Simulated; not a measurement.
# BeCo: phonon dispersion

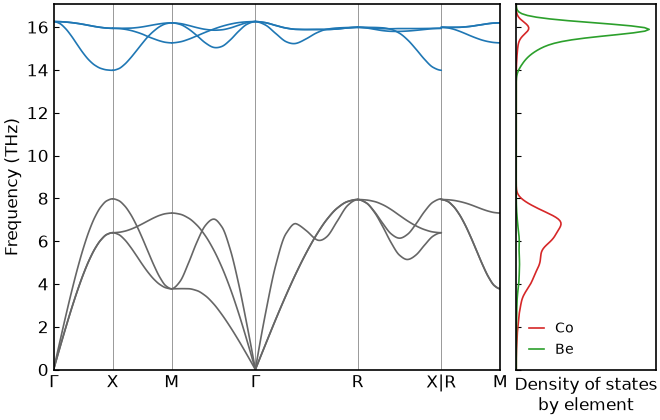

BeCo (space group Pm3̄m, No. 221), a = 2.566 Å. The plot shows phonons computed with PBEsol from force constants that density-functional perturbation theory gave on 4 × 4 × 4 wavevectors (a plane-wave cutoff of 420 eV and 16 × 16 × 16 k-points), at the computed lattice constants. Acoustic and optical branches have colours of their own. The density of states beside it is slightly smoothed.

The top of the dispersion is 16.26 THz, reached at Γ. Between 7.98 and 13.98 THz there are no modes; this gap parts the acoustic from the optical branches. Co has most of the kinetic energy under the gap (about 90 %), Be over it (about 90 %). The slopes of the acoustic branches next to Γ give speeds of sound towards X of 5.0 km/s for the two transverse waves and 6.3 km/s for the longitudinal one. Along Γ–X, for example, the two lowest branches coincide: they are the transverse acoustic pair, which reaches 6.39 THz at X. With these modes the heat capacity at 300 K is 77 % of the Dulong–Petit value. The zero-point energy comes to 67 meV per atom.

The run is spin-polarised and ferromagnetic; other magnetic orders weren't compared here.

Run time: 4.8 min on 4 threads of Intel Xeon Platinum 8488C (Sapphire Rapids), shared host (DFPT phonons, PBEsol, spin-polarised, BeCo, 2 atoms, k-mesh 16×16×16, cutoff 420 eV, q-mesh 4×4×4).
